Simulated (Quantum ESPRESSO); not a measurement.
# Bands of CsSnI₃ along high-symmetry lines

CsSnI₃, cubic, space group Pm3̄m (No. 221), a = 6.206 Å. The bands below were taken from an LDA calculation by Quantum ESPRESSO (a plane-wave cutoff of 544 eV and 4 × 4 × 4 k-points). Zero is the top of the valence band.

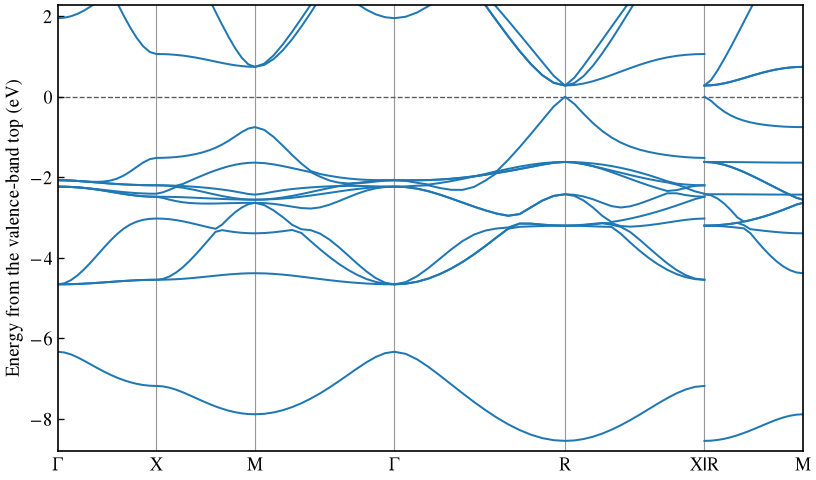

Both band edges lie at R on this path. The gap is 0.28 eV and direct on this path, to within 0.01 eV. The top valence bands (9 of them) reach down to −4.7 eV. A gap of 1.7 eV parts them from the next set. Spin–orbit coupling is left out; with I and Sn in the crystal it would split and shift some of these bands, gaps included.

| point | highest filled (eV) | lowest empty (eV) | difference (eV) |
| --- | --- | --- | --- |
| Γ | −2.07 | 1.95 | 4.02 |
| X | −1.52 | 1.06 | 2.58 |
| M | −0.75 | 0.74 | 1.50 |
| R | 0.00 | 0.28 | 0.28 |

Measured cost of this study's runs, whether or not they are used above (Quantum ESPRESSO's pw.x, LDA, CsSnI3, 5 atoms, cutoff 544.2 eV), all on 4 MPI ranks of Arm Neoverse V2, shared host:

| run | k-mesh | wall time |
| --- | --- | --- |
| SCF | 4×4×4 | 15 s |
| bands at fixed density | – | 1.7 min |

Each time is that of one step. Some steps read the files of earlier runs, which need not all be listed here.

[This study's Quantum ESPRESSO runs used version 7.5.]
